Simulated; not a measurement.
Run report: Li$_{3}$Sb, single-point calculation

System: Li$_{3}$Sb (4 atoms in the cell).
Method: DFT, HSE06, plane waves, PAW, no spin polarisation (unnamed code).

The structure derives from an entry of the Crystallography Open Database. The geometry comes from this level: r2SCAN. Figures and captions count atoms from 1; the log counts them from 0 in places.

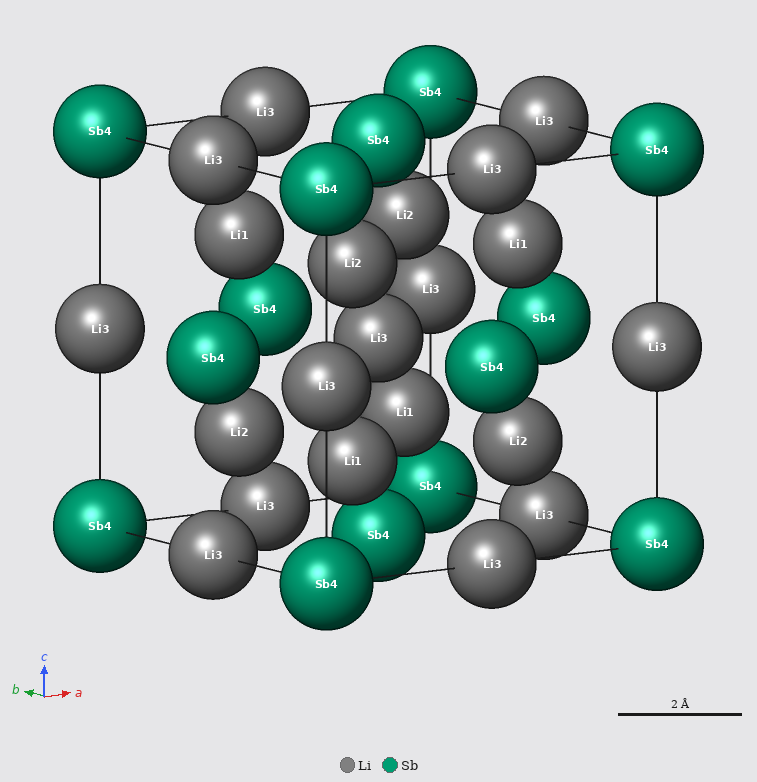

**Figure 1.** The input geometry (spheres-only view of the cell 4 times as large as that of the calculation, set on its symmetry axes, seen at an oblique angle; atoms are numbered from 1 in the order of the input).

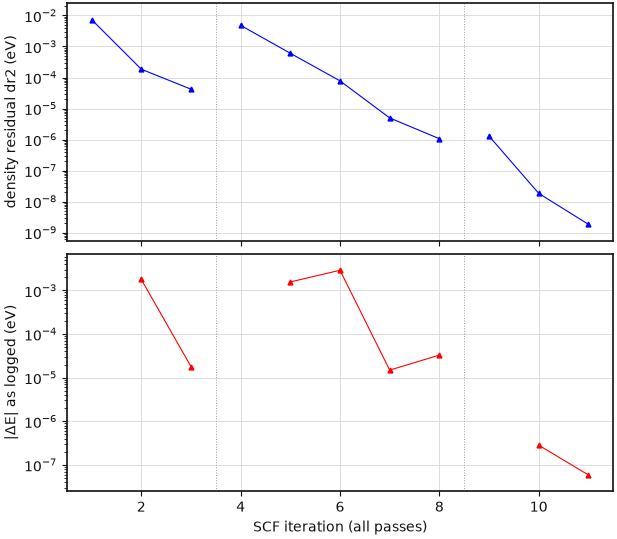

**Figure 2.** Convergence of the self-consistent field: density residual dr2 and size of the energy change against the SCF iteration. The run starts with a semilocal functional; after that each stretch between dotted lines is one SCF of the hybrid functional between two exact rebuilds of the exchange operator by the outer loop. Early passes are stopped at a loose threshold. The passes take 3, 5 and 3 iterations.

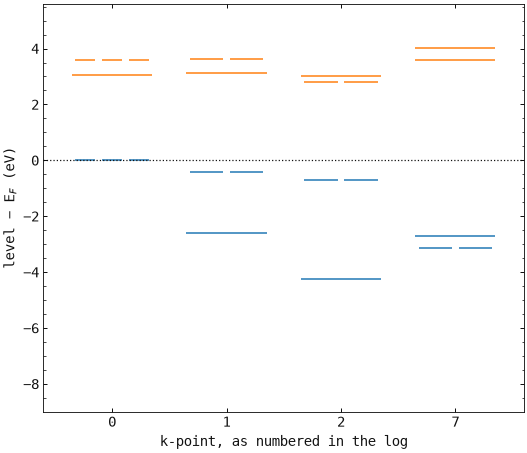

**Figure 3.** Kohn–Sham levels near the Fermi level (dotted) at the few k-points that the log prints; levels within 0.02 eV of each other stand side by side. Among these points the highest filled and lowest empty levels are 2.81 eV apart; the gap on the full mesh, 1.20 eV, has an edge at a point that isn't printed.

The input and output of the run follow.

Input file
```yaml
crystal:
  lattice:
    - [0.0, 3.271463339, 3.271463339]
    - [3.271463339, 0.0, 3.271463339]
    - [3.271463339, 3.271463339, 0.0]
  atoms:
    - { symbol: Li, position: [0.25, 0.25, 0.25] }
    - { symbol: Li, position: [0.75, 0.75, 0.75] }
    - { symbol: Li, position: [0.5, 0.5, 0.5] }
    - { symbol: Sb, position: [0.0, 0.0, 0.0] }
kpoints:
  mp_grid: { grid: [4, 4, 4] }
  band_path:
    path:
      - [0.0, 0.0, 0.0]
      - [0.5, 0.0, 0.5]
      - [0.625, 0.25, 0.625]
      - [0.375, 0.375, 0.75]
      - [0.5, 0.5, 0.5]
      - [0.5, 0.25, 0.75]
      - [-0.072917, 0.0, 0.072917]
      - [0.0, 0.5, 0.5]
    npoints: 1
hamiltonian:
  xc: hse06
scf:
  occupations: { method: fixed }
  n_extra_bands: 5
output:
  forces: true
  stress: true
  eigenvalues: true
```

Run as:
```bash
dft run input.yaml --threads 4 --pin off --max-ram 5529MiB --backend cpu --events-out ev --progress --plain --runs-dir out
```

The program's output
```
Warning: output.stress: scf.convergence.dr2_threshold = 1e-7 eV (the SCF's general default) is looser than the 4e-10 eV advised for a printed stress (1e-10 eV for each atom of the cell: 4). What an SCF threshold leaves in a stress goes as its square root, and in the free energy as the threshold itself, and one threshold admits the most on a small cell: of the crystals measured, under no hybrid functional and no lock of the moments, on runs that ended without the residual-converged pass, on stresses that held no estimate of that error, the worst erred by over 100 MPa in a component at 1e-7 eV an atom and by under 5 at 1e-10. Set scf.convergence.dr2_threshold to 4e-10 eV or tighter. The threshold is an SCF's pass mark: one that does not reach it within its budget of iterations ends unconverged, or closes short of it on a stop that the run arms, and scf.convergence.dr2_threshold's page says what that costs each kind of run
Warning: output.stress: scf.exx.energy_threshold = 1e-6 eV is looser than the 4e-8 eV advised for a stress under a hybrid functional (1e-8 eV for each atom of the cell: 4). Every SCF of the exchange loop can meet its threshold on dr2 while the loop round them stops early: no threshold on dr2 bounds what that leaves in the stress. Set scf.exx.energy_threshold to 4e-8 eV or tighter. The threshold is the loop's pass mark: a loop that does not reach it within its budget of cycles ends unconverged, and scf.exx.energy_threshold's page has the law
scf.n_extra_bands = 5 over 12 filled bands (N_el = 24.0): the run solves 17 bands
Engine: dft, aarch64-unknown-linux-gnu
Pseudopotentials: kind: paw
Pseudopotential: Li, paw, valence charge 3, recommended cutoff 420 eV (normal), Li.paw
Pseudopotential: Sb, paw, valence charge 15, recommended cutoff 420 eV (normal), Sb.paw
Functional definition: HSE06
  parameter a = 0.25
  parameter omega = 0.11/bohr
  exchange = pbe_x - a*pbe_x_sr(omega) + a*exact_x_sr(omega)
  correlation = pbe_c
davidson cushion auto → on  (no smearing: the cushion is to keep the highest requested band from converging to the state above it; pin scf.eigensolver.cushion to override)
Crystal: 4 atoms, lattice volume = 70.025 Å³
Basis set: ecut = 420 eV, 1363 PW (Γ), exchange–correlation on 64×64×64 points (8 copies of the dense FFT grid, shifted against one another)
Bands: 17, of which v1, the nominal top of the filled ones, is band 12 counted from 1 (11 counted from 0)
Symmetry: 48 space group operations
Space group: Fm-3m (ITA 225), of the structure as read, at distance tolerance 4.1e-5 Å
k-points: 8 of 64
Non-local potential: Li, projectors of the file, l = 0: 3, l = 1: 2, l = 2: 1
Non-local potential: Sb, projectors of the file, l = 0: 2, l = 1: 2, l = 2: 2, l = 3: 2
PAW form: soft (Blöchl's): semilocal exchange-correlation on the pseudo side does not see the compensation charge
PAW frozen core: Sb, regenerated for the run's functional, and the local potential with it (the file was generated under x = pbe(κ = 0.804, μ = 0.2195149727645171), c = pbe(β = 0.06672455060314922))
PAW one-centre angular grid: Li, 110 points (default); XC on 96 Gauss nodes
PAW one-centre angular grid: Sb, 590 points (default); XC on 64 Gauss nodes
Initial density: superposition of atomic densities (neutral atoms: chi_scale 0, normalization atom), corrected by the library's trained network
Initial wavefunctions: pseudopotential atomic-orbital guess
Functional: x = pbe(κ = 0.804, μ = 0.2195149727645171), c = pbe(β = 0.06672455060314922), warm-up for x = pbe(κ = 0.804, μ = 0.2195149727645171) + 0.25 (exact − pbe) at short range (hse, ω = 0.20786987370883472 Å⁻¹), c = pbe(β = 0.06672455060314922); HSE06 as pw.x's `hse` composes it (authors' and Libxc's form: `xc: wpbeh`)
SCF iter   1: F=—  HF=-7101.062242 eV  |F-HF|=—  |Δ(HF+E_count)|=         —  Δρ=2.06e-3  dr2=7.37e-3  ethr=1.77e-3  ⟨swp⟩=10.1  Hψ=672  notcnv=0
preconditioner: auto → none  [insulator: Δε(μ)=0.660 eV  Ē_g=7.914 eV  n_scr=14 (ndim 8)  ℏωp=12.6 eV  f_vac=0.000]
iter 2 solved again at ethr=7.93e-7 eV; its pass at ethr=3.07e-5 eV (dr2=1.90e-4 eV) is discarded
SCF iter   2: F=—  HF=-7101.060448 eV  |F-HF|=—  |Δ(HF+E_count)|=   1.79e-3  Δρ=5.58e-4  dr2=1.85e-4  ethr=7.93e-7  ⟨swp⟩=3.9  Hψ=764  notcnv=0  defer=2
SCF iter   3: F=-7101.060443 eV  HF=-7101.060430 eV  |F-HF|=1.29e-5  |Δ(HF+E_count)|=   1.80e-5  Δρ=2.78e-4  dr2=4.20e-5  ethr=7.72e-7  ⟨swp⟩=3.1  Hψ=382  notcnv=0  defer=1
SCF 1 stopped early in 3 iterations: F = -7101.060443 eV  dr2 = 4.20e-5
  greatest PAW one-centre occupation: 1.000 electrons in one spin orbital (limit 2), on the Li atom at site 1 (counted from 0), in its partial waves of l = 0
Initial density: handed on by an earlier stage of this run
Initial wavefunctions: those handed on with the density
Functional: x = pbe(κ = 0.804, μ = 0.2195149727645171) + 0.25 (exact − pbe) at short range (hse, ω = 0.20786987370883472 Å⁻¹), c = pbe(β = 0.06672455060314922); HSE06 as pw.x's `hse` composes it (authors' and Libxc's form: `xc: wpbeh`)
Exchange kernel: α = 0.2500, screened, ω = 0.2079 Å⁻¹, Wigner–Seitz truncation, v(0) = 1040.7294 eV·Å³, q-mesh 4×4×4, nearest image of the exchange supercell L = 18.51 Å, pair-density grid 18×18×18, without the augmentation charges, whose exchange is taken in its separable form by FFT convolution over the k-point mesh (sized by the pseudopotential files, 27×27×27 at the most), smooth part of the exact exchange by density-matrix convolution
Frozen-core exchange: fock
SCF iter   1: F=—  HF=-7105.805417 eV  |F-HF|=—  |Δ(HF+E_count)|=         —  Δρ=2.87e-3  dr2=4.80e-3  ethr=1.75e-6  ⟨swp⟩=6.5  Hψ=648  notcnv=0
preconditioner: auto → none  [insulator: Δε(μ)=1.198 eV  Ē_g=9.043 eV  n_scr=14 (ndim 8)  ℏωp=12.6 eV  f_vac=0.000]
SCF iter   2: F=—  HF=-7105.803843 eV  |F-HF|=—  |Δ(HF+E_count)|=   1.57e-3  Δρ=1.11e-3  dr2=6.05e-4  ethr=1.75e-6  ⟨swp⟩=4.1  Hψ=486  notcnv=0
SCF iter   3: F=—  HF=-7105.806749 eV  |F-HF|=—  |Δ(HF+E_count)|=   2.91e-3  Δρ=3.85e-4  dr2=7.79e-5  ethr=1.33e-6  ⟨swp⟩=4.0  Hψ=414  notcnv=0
SCF iter   4: F=—  HF=-7105.806734 eV  |F-HF|=—  |Δ(HF+E_count)|=   1.49e-5  Δρ=4.19e-5  dr2=4.96e-6  ethr=2.89e-7  ⟨swp⟩=3.0  Hψ=322  notcnv=0
SCF iter   5: F=-7105.806768 eV  HF=-7105.806767 eV  |F-HF|=9.27e-7  |Δ(HF+E_count)|=   3.30e-5  Δρ=3.41e-5  dr2=1.06e-6  ethr=4.43e-9  ⟨swp⟩=4.8  Hψ=518  notcnv=0
SCF 2 stopped early in 5 iterations: F = -7105.806768 eV  dr2 = 1.06e-6
  greatest PAW one-centre occupation: 0.999 electrons in one spin orbital (limit 2), on the Li atom at site 1 (counted from 0), in its partial waves of l = 0
hybrid outer 1: dexx = +3.362e-3 eV, tail = 1.74e-5 eV
Exchange kernel: α = 0.2500, screened, ω = 0.2079 Å⁻¹, Wigner–Seitz truncation, v(0) = 1040.7294 eV·Å³, q-mesh 4×4×4, nearest image of the exchange supercell L = 18.51 Å, pair-density grid 18×18×18, without the augmentation charges, whose exchange is taken in its separable form by FFT convolution over the k-point mesh (sized by the pseudopotential files, 27×27×27 at the most), smooth part of the exact exchange by density-matrix convolution
Frozen-core exchange: fock
SCF iter   1: F=—  HF=-7105.806755 eV  |F-HF|=—  |Δ(HF+E_count)|=         —  Δρ=2.61e-5  dr2=1.29e-6  ethr=3.63e-7  ⟨swp⟩=2.9  Hψ=317  notcnv=0
preconditioner: auto → none  [insulator: Δε(μ)=1.200 eV  Ē_g=9.034 eV  n_scr=14 (ndim 8)  ℏωp=12.6 eV  f_vac=0.000]
SCF iter   2: F=—  HF=-7105.806755 eV  |F-HF|=—  |Δ(HF+E_count)|=   2.83e-7  Δρ=4.96e-6  dr2=1.83e-8  ethr=4.70e-9  ⟨swp⟩=4.0  Hψ=416  notcnv=0
SCF iter   3: F=-7105.806755 eV  HF=-7105.806755 eV  |F-HF|=1.13e-9  |Δ(HF+E_count)|=   5.88e-8  Δρ=1.68e-6  dr2=1.84e-9  ethr=4.44e-11  ⟨swp⟩=4.6  Hψ=469  notcnv=0
SCF 3 converged in 3 iterations: F = -7105.806755 eV  dr2 = 1.84e-9
  Residual-converged pass: ⟨swp⟩=2.5  Hψ=267  notcnv=0  max |occ|·‖R‖ = 2.4e-6 eV (tolerance 2.4e-6 eV)  dr2=1.84e-9  dr2_onsite=3.53e-10  max |Δocc| = 0.0e0
hybrid outer 2: dexx = +6.149e-8 eV, tail = 5.57e-9 eV, Δε = 2.11e-3 eV (about 7.70e-5 eV left of the loop's levels)
NSCF: frozen V_eff on 8 k-points
hybrid SCF converged: 2 outer / 8 inner (+3 warm-up), last move |dexx| = 6.15e-8 eV, tail = 5.57e-9 eV
Stability not checked: this state was not tested for a lower state beside it, because the functional holds exact exchange (a hybrid, or Hartree-Fock), whose exchange loop this test does not read (fock_operator; see scf.lower_state_search)
Free energy (F): -7105.806755 eV
Frozen-core exchange: fock
Harris-Foulkes:  -7105.806755 eV  (|F-HF|=1.13e-9)
Internal energy: -7105.806755 eV  (E = F + TS)
E sigma→0 (E₀):  -7105.806755 eV
Fermi energy:    5.255887 eV
--- Per-component energies (eV) ---
  E_band       = -505.064856
  E_kinetic    = 274.367181
  E_local      = -2157.671454  (includes V_loc(G=0)·N_el)
  E_nonlocal   = 263.484051
  E_hartree    = 923.202626
  E_xc         = -138.644818
  E_vxc        = -112.712578  (∫ρ·V_xc dr)
  E_exx        = -74.656203  (= α·E_x^exact, valence–valence)
  E_paw        = -4604.413993  (= ΣΔE_a)
  E_vpaw       = -469.623544  (= ΣTr[D̂ρ^β])
  E_aug_tail   = 0.000037  (compensation charges beyond the density's cutoff)
  E_ewald      = -1591.499493
  E_core_change = 0.025310  (= ΣΔE_core)
  E_smearing   = -0.000000  (= −TS)
  E_closure    = 0.000001  (closes the sum)
  Σ components = -7105.806755   (vs F -7105.806755, Δ=9.09e-13)
--- Forces (eV/Å), atoms counted from 1 ---
  atom   1  Li    -0.00000000     0.00000000    -0.00000000
  atom   2  Li    -0.00000000     0.00000000    -0.00000000
  atom   3  Li     0.00000000    -0.00000000     0.00000000
  atom   4  Sb     0.00000000    -0.00000000     0.00000000
  max |Σ_I F_I| component: 4.16e-17 eV/Å
--- Stress (GPa, compression-positive) ---
       -0.400310      -0.000000      -0.000000
       -0.000000      -0.400310      -0.000000
       -0.000000       0.000000      -0.400310
  P = ⅓ Tr σ = -0.4003 GPa (-4.003 kbar)
--- Band table (eV; the first three rows and the last of 8) ---
  k-point 0: bands = ["-45.1478", "-44.1697", "-44.1590", "-24.7951", "-24.7951", "-24.7951", "-24.7845", "-24.7845", "-5.0363", "5.2559", "5.2559", "5.2559", "8.3133", "8.8456", "8.8456", "8.8456", "11.1077"]
  k-point 1: bands = ["-45.1476", "-44.1682", "-44.1605", "-24.7943", "-24.7943", "-24.7942", "-24.7844", "-24.7844", "-4.6833", "2.6373", "4.8307", "4.8307", "8.3887", "8.8651", "8.8651", "10.9139", "10.9139"]
  k-point 2: bands = ["-45.1474", "-44.1643", "-44.1643", "-24.7937", "-24.7937", "-24.7933", "-24.7842", "-24.7842", "-4.2190", "0.9995", "4.5523", "4.5523", "8.0618", "8.0618", "8.2735", "11.9715", "14.2186"]
  k-point 7: bands = ["-45.1472", "-44.1643", "-44.1643", "-24.7933", "-24.7933", "-24.7920", "-24.7848", "-24.7837", "-3.8872", "2.1069", "2.1069", "2.5460", "8.8392", "9.2698", "11.0380", "11.0380", "14.0304"]
```

File bands.tsv
```
# k_distance	band_0	band_1	band_2	band_3	band_4	band_5	band_6	band_7	band_8	band_9	band_10	band_11	band_12	band_13	band_14	band_15	band_16
# fermi_ev = 5.255887
# lock_threshold_ev = 1e-6
# [0, 0, 0] at k_distance = 0.000000
# [0.5, 0, 0.5] at k_distance = 0.960302
# [0.625, 0.25, 0.625] at k_distance = 1.299820
# [0.375, 0.375, 0.75] at k_distance = 1.887882
# [0.5, 0.5, 0.5] at k_distance = 2.475945
# [0.5, 0.25, 0.75] at k_distance = 3.154981
# [-0.072917, 0, 0.072917] at k_distance = 4.183312
# [0, 0.5, 0.5] at k_distance = 5.015438
# levels_relative_to = fermi_ev
# free_energy_ev = -7105.806755
# largest_residual_norms_ev = 1.764e-4 2.136e-4 2.406e-4 6.016e-5 6.032e-5 9.480e-5 7.908e-5 8.680e-5 2.809e-4 4.765e-4 3.779e-4 4.612e-4 6.261e-4 5.226e-4 1.113e-3 1.118e-3 1.590e-3
0.000000	-50.403712	-49.425590	-49.414872	-30.050984	-30.050984	-30.050984	-30.040396	-30.040396	-10.292225	0.000000	0.000000	0.000000	3.057426	3.589670	3.589670	3.589670	5.851842
0.960302	-50.402995	-49.422186	-49.418180	-30.050528	-30.047834	-30.047834	-30.041290	-30.038999	-9.152012	-3.726710	-2.360869	-2.360869	1.199038	3.613048	7.969298	7.969298	9.617686
1.299820	-50.403056	-49.421043	-49.419350	-30.049893	-30.048266	-30.048211	-30.040822	-30.039489	-9.175891	-3.410191	-3.235125	-1.934271	2.059399	5.059067	6.056701	6.755383	7.480699
1.887882	-50.403056	-49.421043	-49.419350	-30.049893	-30.048266	-30.048211	-30.040822	-30.039489	-9.175891	-3.410191	-3.235125	-1.934271	2.059399	5.059067	6.056701	6.755383	7.480699
2.475945	-50.403293	-49.420235	-49.420183	-30.049541	-30.049541	-30.049174	-30.040107	-30.040107	-9.474907	-4.256418	-0.703587	-0.703587	2.805919	2.805919	3.017628	6.715660	8.962686
3.154981	-50.403047	-49.420203	-49.420203	-30.049188	-30.049188	-30.047853	-30.040713	-30.039630	-9.143118	-3.149000	-3.149000	-2.709887	3.583266	4.013929	5.782132	5.782132	8.774524
4.183312	-50.403657	-49.425239	-49.415220	-30.050819	-30.050791	-30.050682	-30.040448	-30.040330	-10.205220	-0.854584	-0.434567	0.008714	3.300019	3.741098	4.021925	4.343684	4.924844
5.015438	-50.402995	-49.422186	-49.418180	-30.050528	-30.047834	-30.047834	-30.041290	-30.038999	-9.152012	-3.726710	-2.360869	-2.360869	1.199038	3.613048	7.969298	7.969298	9.617686
```

Summary

```tsv
quantity	value
outcome	converged
space group (tolerance 0.01 Å)	Fm-3m (225)
electrons treated	24
free energy	−7105.8068 eV
Fermi energy	5.256 eV
gap on the k-point mesh	1.20 eV
pressure	−0.40 GPa
largest force (length of the vector)	under 0.001 eV/Å
hardware	4 threads of Arm Neoverse V1, 24 GiB of memory available, shared host
wall time	21 s (CPU time 75 s)
peak memory	0.79 GiB
```

Remarks

Warnings of the run: the exchange loop's threshold is looser than advised for the stress; the SCF threshold is looser than advised for the printed stress.
